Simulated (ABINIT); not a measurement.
# Tellurium (P3_121, 3 atoms a cell): G0W0 in ABINIT against the screening cutoff in the self-energy

How does the gap of Tellurium (P3_121, 3 atoms a cell) converge in the screening cutoff in the self-energy?

Method: PBE and many-body steps on it, plane waves, in ABINIT 10.8.3.

The database entry behind the starting cell differs from later determinations by our own check (inner coordinate of an old entry), so it need not match the best structure at ambient conditions.

### 1. The structure

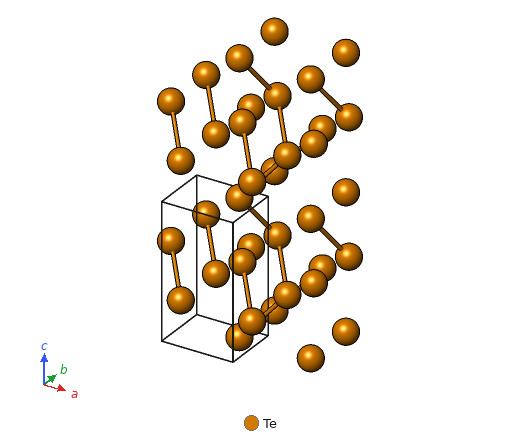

The cell as given, slightly off an axis (tellurium orange). 2×2×2 cells are drawn. Bonds to atoms that aren't drawn are left out. Some periodic images of atoms are drawn too.

The cell and positions come from the Crystallography Open Database and are kept as given unless a step says otherwise. Spin-orbit coupling is left out unless a step names it.

### 2. Screening, 3×3×2 mesh, 327 bands, screening to 217.7 eV

This step: ABINIT 10.8.3; RPA screening on PBE, plane waves, norm-conserving pseudopotentials.

The RPA dielectric matrix is built and inverted for each q.

run.abi reads:

```
acell 3*1.0 Angstrom
rprim 
  4.454000000025 -0.000000000006 0.000000000000
  -2.227000000008 3.857277148481 0.000000000000
  0.000000000000 0.000000000000 5.924000000000
ntypat 1
znucl 52
natom 3
typat 1 1 1
xred 
  0.269000000000 0.000000000000 0.333333333333
  0.000000000000 0.269000000000 0.666666666667
  0.731000000000 0.731000000000 -0.000000000000
pp_dirpath "pseudos"
pseudos "Te.upf"
ecut 34
ngkpt 3 3 2
nshiftk 1
shiftk 0 0 0
kptopt 1
chksymbreak 0
istwfk *1
occopt 1
irdwfk 1
optdriver 3
nband 327
ecuteps 8
inclvkb 2
awtr 1
symchi 1
indata_prefix "in"
outdata_prefix "out"
tmpdata_prefix "tmp"
```

Launch:

```console
$ OMP_NUM_THREADS=1 mpirun -n 4 abinit run.abi > log
```

Output:

```text
.Version 10.8.3 of ABINIT. v10.8.2 released Aug 2026.

 Symmetries : space group P3_1 2 1 (#152); Bravais hP (primitive hexag.)
[... echo of the input left out ...]
== DATASET  1 ==================================================================
-   mpi_nproc: 4, omp_nthreads: 1 (-1 if OMP is not activated)

--- !DatasetInfo
iteration_state: {dtset: 1, }
dimensions: {natom: 3, nkpt: 6, mband: 327, nsppol: 1, nspinor: 1, nspden: 1, mpw: 6557, }
cutoff_energies: {ecut:  34.0, pawecutdg:  -1.0, }
electrons: {nelect:   4.80000000E+01, charge:   0.00000000E+00, occopt:   1.00000000E+00, tsmear:   1.00000000E-02, }

 SCREENING: Calculation of the susceptibility and dielectric matrices

 Based on a program developped by R.W. Godby, V. Olevano, G. Onida, and L. Reining.
 Incorporated in ABINIT by V. Olevano, G.-M. Rignanese, and M. Torrent.
.Using double precision arithmetic ; gwpc =  8

[... cell and pseudopotentials left out ...]
--------------------------------------------------------------------------------

 ==== K-mesh for the wavefunctions ====
 Number of points in the irreducible wedge :     6
[... list of points left out ...]
 Together with  6 symmetry operations and time-reversal symmetry
 yields    18 points in the full Brillouin Zone.

 ==== Q-mesh for the screening function ====
 Number of points in the irreducible wedge :     6
[... list of points left out ...]
 Together with  6 symmetry operations and time-reversal symmetry
 yields    18 points in the full Brillouin Zone.

 setmesh: FFT mesh size selected  =    30x   30x   45
          total number of points  =        40500

 vcoul_init : cutoff-mode = AUXILIARY_FUNCTION
 q-points for optical limit:   1
     1)      0.000010    0.000020    0.000030

- screening: taking advantage of time-reversal symmetry
- Maximum band index for partially occupied states nbvw = 24
- Remaining bands to be divided among processors   nbcw = 303
- Number of bands treated by each node ~75

 Number of electrons calculated from density =   48.0000; Expected =   48.0000
 average of density, n =  0.069887
 r_s =    1.5060
 omega_plasma =   25.5009 [eV]

 calculating chi0 at frequencies [eV] :
  1    0.000000E+00    0.000000E+00
  2    0.000000E+00    2.550086E+01

--------------------------------------------------------------------------------
  q-point number  1        q = ( 0.000000, 0.000000, 0.000000) [r.l.u.]
--------------------------------------------------------------------------------
[... chi0 elements left out ...]
 For q-point:  0.000010 0.000020 0.000030
  dielectric constant =   1.65969E+03
  dielectric constant without local fields =   2.09902E+03

  Average fulfillment of the sum rule on Im[epsilon] for q-point    1 :    110.48  [%]
[... wings left out ...]
  q-point number  2        q = ( 0.333333, 0.000000, 0.000000) [r.l.u.]
--------------------------------------------------------------------------------
[... chi0 elements left out ...]
  Average fulfillment of the sum rule on Im[epsilon] for q-point    2 :    121.43  [%]

 [... 4 further q-points ...]
```

Elapsed: 4.1 min, on 4 MPI ranks of Arm Neoverse V1, shared host; peak memory 2.1 GiB; 16 min of CPU time.

Numbers from this step:

| Quantity | Value |
| --- | --- |
| ε∞ with local fields, on this mesh, along the program's q direction | 1660 |
| the same without local fields | 2099 |
| plasma frequency | 25.50 eV |
| plane waves in the screening matrix | 747 |

Local fields lower ε∞ by 21 %. The value itself is an artefact of the mesh, where one narrow direct gap carries too much weight.

### 3. 0.8 Ha

This step: G0W0 on PBE, plane waves, norm-conserving pseudopotentials.

Edit run.abi of step 2 so:

```diff
@@ -24,8 +24,17 @@
 irdwfk 1
-optdriver 3
+optdriver 4
 nband 327
-ecuteps 8
-inclvkb 2
-awtr 1
-symchi 1
+gwcalctyp 0
+ecutsigx 34
+symsigma 1
+nkptgw 2
+kptgw 
+  0.3333333333 0.3333333333 0.5000000000
+  0.0000000000 0.0000000000 0.0000000000
+bdgw 
+  23 27
+  22 26
+ecuteps 0.8
+irdscr 1
+ppmodel 1
 indata_prefix "in"
```

Output:

```text
.Version 10.8.3 of ABINIT. v10.8.2 released Aug 2026.

 Symmetries : space group P3_1 2 1 (#152); Bravais hP (primitive hexag.)
[... echo of the input left out ...]
== DATASET  1 ==================================================================
-   mpi_nproc: 4, omp_nthreads: 1 (-1 if OMP is not activated)

--- !DatasetInfo
iteration_state: {dtset: 1, }
dimensions: {natom: 3, nkpt: 6, mband: 327, nsppol: 1, nspinor: 1, nspden: 1, mpw: 6557, }
cutoff_energies: {ecut:  34.0, pawecutdg:  -1.0, }
electrons: {nelect:   4.80000000E+01, charge:   0.00000000E+00, occopt:   1.00000000E+00, tsmear:   1.00000000E-02, }

 SIGMA: Calculation of the GW corrections

 Based on a program developped by R.W. Godby, V. Olevano, G. Onida, and L. Reining.
 Incorporated in ABINIT by V. Olevano, G.-M. Rignanese, and M. Torrent.
.Using double precision arithmetic ; gwpc =  8

[... cell and pseudopotentials left out ...]
--------------------------------------------------------------------------------

 ==== K-mesh for the wavefunctions ====
 Number of points in the irreducible wedge :     6
[... list of points left out ...]
 Together with  6 symmetry operations and time-reversal symmetry
 yields    18 points in the full Brillouin Zone.

 ==== Q-mesh for screening function ====
 Number of points in the irreducible wedge :     6
[... list of points left out ...]
 Together with  6 symmetry operations and time-reversal symmetry
 yields    18 points in the full Brillouin Zone.

 vcoul_init : cutoff-mode = AUXILIARY_FUNCTION
 q-points for optical limit:   1
     1)      0.000010    0.000020    0.000030
 setmesh: FFT mesh size selected  =    40x   40x   60
          total number of points  =        96000

 Number of electrons calculated from density =   48.0000; Expected =   48.0000
 average of density, n =  0.069887
 r_s =    1.5060
 omega_plasma =   25.5009 [eV]

 === KS Band Gaps ===
  >>>> For spin  1
   Minimum direct gap =   0.1738 [eV], located at k-point      :   0.3333  0.3333  0.5000
   Fundamental gap    =   0.1738 [eV], Top of valence bands at :   0.3333  0.3333  0.5000
                                       Bottom of conduction at :   0.3333  0.3333  0.5000
 SIGMA fundamental parameters:
 PLASMON POLE MODEL  1
 number of plane-waves for SigmaX                 6557
 number of plane-waves for SigmaC and W             23
 number of plane-waves for wavefunctions          6557
 number of bands                                   327
 number of independent spin polarizations            1
 number of spinorial components                      1
 number of k-points in IBZ                           6
 number of q-points in IBZ                           6
 number of symmetry operations                       6
 number of k-points in BZ                           18
 number of q-points in BZ                           18
 number of frequencies for dSigma/dE                 9
 frequency step for dSigma/dE [eV]                0.25
 number of omega for Sigma on real axis              0
 max omega for Sigma on real axis  [eV]           0.00
 zcut for avoiding poles [eV]                     0.10

 EPSILON^-1 parameters (SCR file):
 dimension of the eps^-1 matrix on file            747
 dimension of the eps^-1 matrix used                23
 number of plane-waves for wavefunctions          6557
 number of bands                                   327
 number of q-points in IBZ                           6
 number of frequencies                               2
 number of real frequencies                          1
 number of imag frequencies                          1

 matrix elements of self-energy operator (all in [eV])

 Perturbative Calculation

--- !SelfEnergy_ee
iteration_state: {dtset: 1, }
kpoint     : [   0.333,    0.333,    0.500, ]
spin       : 1
KS_gap     :    0.174
QP_gap     :    0.375
Delta_QP_KS:    0.201
data: !SigmaeeData |
     Band     E0 <VxcDFT>   SigX SigC(E0)      Z dSigC/dE  Sig(E)    E-E0       E
       23   4.683 -12.381 -14.438   1.698   0.807  -0.239 -12.670  -0.289   4.394
       24   4.683 -12.381 -14.438   1.698   0.807  -0.239 -12.670  -0.289   4.394
       25   4.857 -11.885  -9.305  -2.688   0.807  -0.239 -11.972  -0.088   4.769
       26   6.003 -11.851  -9.094  -2.828   0.806  -0.241 -11.908  -0.057   5.946
       27   6.003 -11.851  -9.094  -2.828   0.806  -0.241 -11.908  -0.057   5.946

--- !SelfEnergy_ee
iteration_state: {dtset: 1, }
kpoint     : [   0.000,    0.000,    0.000, ]
spin       : 1
KS_gap     :    1.861
QP_gap     :    2.106
Delta_QP_KS:    0.245
data: !SigmaeeData |
     Band     E0 <VxcDFT>   SigX SigC(E0)      Z dSigC/dE  Sig(E)    E-E0       E
       22   3.007 -11.477 -14.257   2.346   0.797  -0.255 -11.823  -0.346   2.661
       23   3.007 -11.477 -14.257   2.346   0.797  -0.255 -11.823  -0.346   2.661
       24   3.836 -11.708 -14.430   2.264   0.800  -0.249 -12.075  -0.367   3.469
       25   5.696 -12.128  -9.580  -2.698   0.804  -0.244 -12.249  -0.122   5.574
       26   5.696 -12.128  -9.580  -2.698   0.804  -0.244 -12.249  -0.122   5.574

== END DATASET(S) ==============================================================
================================================================================

 -outvars: echo values of variables after computation  --------
           etotal      0.0000000000E+00
            nband         327
             nkpt           6
          spgroup         152
 [... the other variables as echoed above ...]

 Calculation completed.
```

Wall time 5 s (4 MPI ranks); peak memory 0.82 GiB; 20 s of CPU time.

This step gave:

```
G0W0 gap on the points computed              : 0.375 eV
starting gap on the mesh                     : 0.1739 eV
k of the valence top                         : 0.3333, 0.3333, 0.5
k of the conduction bottom                   : 0.3333, 0.3333, 0.5
Z at the valence top                         : 0.807
Z at the conduction bottom                   : 0.807
least direct G0W0 gap on the computed points : 0.375 eV
```

### 4. 1.6 Ha

Edit run.abi of step 3 so:

```diff
@@ -36,3 +36,3 @@
   22 26
-ecuteps 0.8
+ecuteps 1.6
 irdscr 1
```

Output:

```text
.Version 10.8.3 of ABINIT. v10.8.2 released Aug 2026.

 Symmetries : space group P3_1 2 1 (#152); Bravais hP (primitive hexag.)
[... echo of the input left out ...]
== DATASET  1 ==================================================================
-   mpi_nproc: 4, omp_nthreads: 1 (-1 if OMP is not activated)

--- !DatasetInfo
iteration_state: {dtset: 1, }
dimensions: {natom: 3, nkpt: 6, mband: 327, nsppol: 1, nspinor: 1, nspden: 1, mpw: 6557, }
cutoff_energies: {ecut:  34.0, pawecutdg:  -1.0, }
electrons: {nelect:   4.80000000E+01, charge:   0.00000000E+00, occopt:   1.00000000E+00, tsmear:   1.00000000E-02, }

 SIGMA: Calculation of the GW corrections

 Based on a program developped by R.W. Godby, V. Olevano, G. Onida, and L. Reining.
 Incorporated in ABINIT by V. Olevano, G.-M. Rignanese, and M. Torrent.
.Using double precision arithmetic ; gwpc =  8

[... cell and pseudopotentials left out ...]
--------------------------------------------------------------------------------

 ==== K-mesh for the wavefunctions ====
 Number of points in the irreducible wedge :     6
[... list of points left out ...]
 Together with  6 symmetry operations and time-reversal symmetry
 yields    18 points in the full Brillouin Zone.

 ==== Q-mesh for screening function ====
 Number of points in the irreducible wedge :     6
[... list of points left out ...]
 Together with  6 symmetry operations and time-reversal symmetry
 yields    18 points in the full Brillouin Zone.

 vcoul_init : cutoff-mode = AUXILIARY_FUNCTION
 q-points for optical limit:   1
     1)      0.000010    0.000020    0.000030
 setmesh: FFT mesh size selected  =    40x   40x   60
          total number of points  =        96000

 Number of electrons calculated from density =   48.0000; Expected =   48.0000
[...]
number of omega for Sigma on real axis              0
 max omega for Sigma on real axis  [eV]           0.00
 zcut for avoiding poles [eV]                     0.10

 EPSILON^-1 parameters (SCR file):
 dimension of the eps^-1 matrix on file            747
 dimension of the eps^-1 matrix used                61
 number of plane-waves for wavefunctions          6557
 number of bands                                   327
 number of q-points in IBZ                           6
 number of frequencies                               2
 number of real frequencies                          1
 number of imag frequencies                          1

 matrix elements of self-energy operator (all in [eV])

 Perturbative Calculation

--- !SelfEnergy_ee
iteration_state: {dtset: 1, }
kpoint     : [   0.333,    0.333,    0.500, ]
spin       : 1
KS_gap     :    0.174
QP_gap     :    0.389
Delta_QP_KS:    0.215
data: !SigmaeeData |
     Band     E0 <VxcDFT>   SigX SigC(E0)      Z dSigC/dE  Sig(E)    E-E0       E
       23   4.683 -12.381 -14.438   1.474   0.795  -0.258 -12.844  -0.463   4.221
       24   4.683 -12.381 -14.438   1.474   0.795  -0.258 -12.844  -0.463   4.221
       25   4.857 -11.885  -9.305  -2.891   0.796  -0.257 -12.132  -0.247   4.610
[...]
--- !SelfEnergy_ee
iteration_state: {dtset: 1, }
kpoint     : [   0.000,    0.000,    0.000, ]
spin       : 1
KS_gap     :    1.861
QP_gap     :    2.113
Delta_QP_KS:    0.252
data: !SigmaeeData |
     Band     E0 <VxcDFT>   SigX SigC(E0)      Z dSigC/dE  Sig(E)    E-E0       E
[...]
25   5.696 -12.128  -9.580  -2.910   0.792  -0.263 -12.415  -0.287   5.409
       26   5.696 -12.128  -9.580  -2.910   0.792  -0.263 -12.415  -0.287   5.409

== END DATASET(S) ==============================================================
================================================================================

 -outvars: echo values of variables after computation  --------
           etotal      0.0000000000E+00
            nband         327
             nkpt           6
          spgroup         152
 [... the other variables as echoed above ...]

 Calculation completed.
```

The job ended after 5.7 s (4 MPI ranks; peak memory 0.83 GiB).

Numbers from this step:

| Item | Value |
| --- | --- |
| G0W0 gap on the points computed | 0.3890 eV |
| starting gap on the mesh | 0.1739 eV |
| k of the valence top | 0.3333, 0.3333, 0.5 |
| k of the conduction bottom | 0.3333, 0.3333, 0.5 |
| Z at the valence top | 0.795 |
| Z at the conduction bottom | 0.796 |
| least direct G0W0 gap on the computed points | 0.3890 eV |

### 5. 2.8 Ha

The self-energy is evaluated for the states that the input lists, and the levels follow from it, in one-shot runs by the linearised quasiparticle equation.

Edit run.abi of step 4 so:

```diff
@@ -36,3 +36,3 @@
   22 26
-ecuteps 1.6
+ecuteps 2.8
 irdscr 1
```

Output:

```text
.Version 10.8.3 of ABINIT. v10.8.2 released Aug 2026.

 Symmetries : space group P3_1 2 1 (#152); Bravais hP (primitive hexag.)
[... echo of the input left out ...]
== DATASET  1 ==================================================================
-   mpi_nproc: 4, omp_nthreads: 1 (-1 if OMP is not activated)

--- !DatasetInfo
iteration_state: {dtset: 1, }
dimensions: {natom: 3, nkpt: 6, mband: 327, nsppol: 1, nspinor: 1, nspden: 1, mpw: 6557, }
cutoff_energies: {ecut:  34.0, pawecutdg:  -1.0, }
[...]
Band     E0 <VxcDFT>   SigX SigC(E0)      Z dSigC/dE  Sig(E)    E-E0       E
[...]
25   5.696 -12.128  -9.580  -3.133   0.784  -0.276 -12.586  -0.459   5.237
       26   5.696 -12.128  -9.580  -3.133   0.784  -0.276 -12.586  -0.459   5.237

== END DATASET(S) ==============================================================
================================================================================

 -outvars: echo values of variables after computation  --------
           etotal      0.0000000000E+00
            nband         327
             nkpt           6
          spgroup         152
 [... the other variables as echoed above ...]

 Calculation completed.
```

Wall time 13 s (4 MPI ranks); peak memory 1.8 GiB.

This step gave:

```yaml
g0w0_gap_on_the_points_computed: 0.4670 eV
starting_gap_on_the_mesh: 0.1739 eV
k_of_the_valence_top: 0.3333, 0.3333, 0.5
k_of_the_conduction_bottom: 0.3333, 0.3333, 0.5
least_direct_g0w0_gap_on_the_computed_points: 0.4670 eV
```

The gap on the mesh goes from 0.17 eV to 0.47 eV, a correction of +0.29 eV.

### 6. 4 Ha

Edit run.abi of step 5 so:

```diff
@@ -36,3 +36,3 @@
   22 26
-ecuteps 2.8
+ecuteps 4
 irdscr 1
```

Output:

```text
.Version 10.8.3 of ABINIT. v10.8.2 released Aug 2026.

 Symmetries : space group P3_1 2 1 (#152); Bravais hP (primitive hexag.)
[... echo of the input left out ...]
== DATASET  1 ==================================================================
-   mpi_nproc: 4, omp_nthreads: 1 (-1 if OMP is not activated)

--- !DatasetInfo
iteration_state: {dtset: 1, }
dimensions: {natom: 3, nkpt: 6, mband: 327, nsppol: 1, nspinor: 1, nspden: 1, mpw: 6557, }
cutoff_energies: {ecut:  34.0, pawecutdg:  -1.0, }
[...]
Band     E0 <VxcDFT>   SigX SigC(E0)      Z dSigC/dE  Sig(E)    E-E0       E
[...]
25   5.696 -12.128  -9.580  -3.229   0.782  -0.279 -12.661  -0.533   5.163
       26   5.696 -12.128  -9.580  -3.229   0.782  -0.279 -12.661  -0.533   5.163

== END DATASET(S) ==============================================================
================================================================================

 -outvars: echo values of variables after computation  --------
           etotal      0.0000000000E+00
            nband         327
             nkpt           6
          spgroup         152
 [... the other variables as echoed above ...]

 Calculation completed.
```

Run time: 22 s. Hardware: 4 MPI ranks; peak memory 1.6 GiB.

Numbers from this step:

```yaml
g0w0_gap_on_the_points_computed: 0.4890 eV
starting_gap_on_the_mesh: 0.1739 eV
k_of_the_valence_top: 0.3333, 0.3333, 0.5
k_of_the_conduction_bottom: 0.3333, 0.3333, 0.5
least_direct_g0w0_gap_on_the_computed_points: 0.4890 eV
```

Against the run before, the gap moves by +0.022 eV.

[end of part 1 of 2]

[Paths, hosts, dates, memory and timing lines, banners, echoed tables and standing remarks are left out of the program output.]

[Logs are printed without paths, hosts, clocks, repeated set-up lines and the standing remarks that a program may print on its own settings, such as how far it seeks lower states.]

[Runs of the session that timed out or met a known fault of the program may be left out.]

[Hosts, paths, dates, database ids (printed as entryN), source tags and the programs' standing remarks are cut or masked in the printed files.]

[G0W0 gaps are taken among the corrected bands and points alone; a level outside them can change the order at an edge.]

[Where the unnamed code stands beside ABINIT at settings called matched, ABINIT's density can come from a denser mesh and the files from another edition; pairs whose starting gaps differed by over 0.03 eV were left out, so agreement reads better than it is.]
